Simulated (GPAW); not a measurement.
# A resonance of the C K edge of SiC (Moissanite 3C, F-43m) against bond length

The cell was scaled uniformly, with the atoms at fixed fractional places, and the C K spectrum of atom 2 (4 Si at 1.89 Å (tetrahedral, site symmetry -43m) at V × 1) was computed each time (GPAW, PBE, full core hole (charged cell), 16-atom cell with 6.2 Å between holes, 5×5×5 k points, dipole transitions, Gaussian full width 0.9 eV up to 4 eV, rising linearly to 3.5 eV at 25 eV). One of the maxima over 12 eV that can be followed through the series is drawn at random; its energy counts from each run's own zero, the lowest empty level, and is refined by a parabola through three grid points.

| volume | nearest distance R (Å) | maximum (eV) |
| --- | --- | --- |
| V × 0.94 | 1.849 | 20.59 |
| V × 0.97 | 1.868 | 19.99 |
| V × 1 | 1.887 | 19.43 |
| V × 1.03 | 1.906 | 18.88 |
| V × 1.06 | 1.924 | ? |

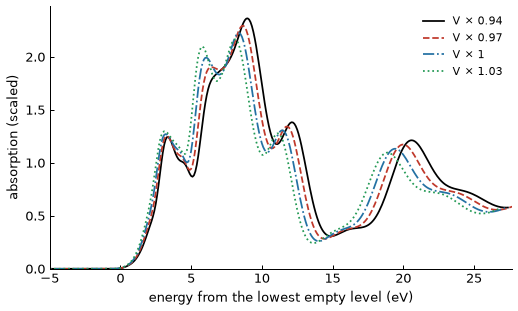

The spectra of the runs whose value is given.

A scattering resonance should follow E = a + b/R². Fit this to the given rows and predict the maximum at V × 1.06.

With x = 1/R²: 0.29250, 0.28658, 0.28084 and 0.27527 Å⁻², mean 0.28380; the mean of E is 19.723 eV. Σ(x − x̄)(E − Ē) = 0.01634 and Σ(x − x̄)² = 0.0001649, so b = 99.1 eV Å² and a = 19.723 − 99.1 × 0.28380 = -8.40 eV. The line passes the given rows within 0.01 eV. At R = 1.924 Å, x = 0.27014 and E = 18.37 eV. The run gives 18.36 eV: the extrapolation misses by +0.01 eV, against a total move of 2.23 eV over the series. The offset a shouldn't be read as the rule's energy origin: the zero itself moves with volume. Over so small a range of R any smooth trend fits this form. The holes are only 6.2 Å apart, so the shape is probably not converged with cell size; no larger cell was run here. The mesh is coarse (0.25 Å⁻¹ between points), so small maxima may be mesh ripples.

Measured cost of this study's runs, whether or not they are used above (GPAW, PBE, SiC, cutoff 430 eV), all on 4 MPI ranks of Arm Neoverse V2, shared host:

| run | atoms | k-mesh | spectrum's k-mesh | empty bands | core hole | wall time |
| --- | --- | --- | --- | --- | --- | --- |
| SCF | 2 | 10×10×10 | – | – | – | 3.1 s |
| core-level spectrum | 16 | 4×4×4 | 5×5×5 | 101 | FCH | 61 s |
| core-level spectrum | 16 | 4×4×4 | 5×5×5 | 95 | FCH | 54 s |
| core-level spectrum | 16 | 4×4×4 | 5×5×5 | 98 | FCH | 59 s |
| core-level spectrum | 16 | 4×4×4 | 5×5×5 | 104 | FCH | 61 s |
| core-level spectrum | 16 | 4×4×4 | 5×5×5 | 107 | FCH | 59 s |

[Hosts, paths, dates, database ids (printed as entryN), source tags and the programs' standing remarks are cut or masked in the printed files.]

[Lists of maxima count a maximum above −3 eV only where it reaches 4 % of the highest in the window and stands out from its surroundings by 2 % of it (1.5 % where it reaches 55 %); shoulders and weaker maxima are passed over, and of the rest the first, up to two pre-edge ones and the few strongest are named.]
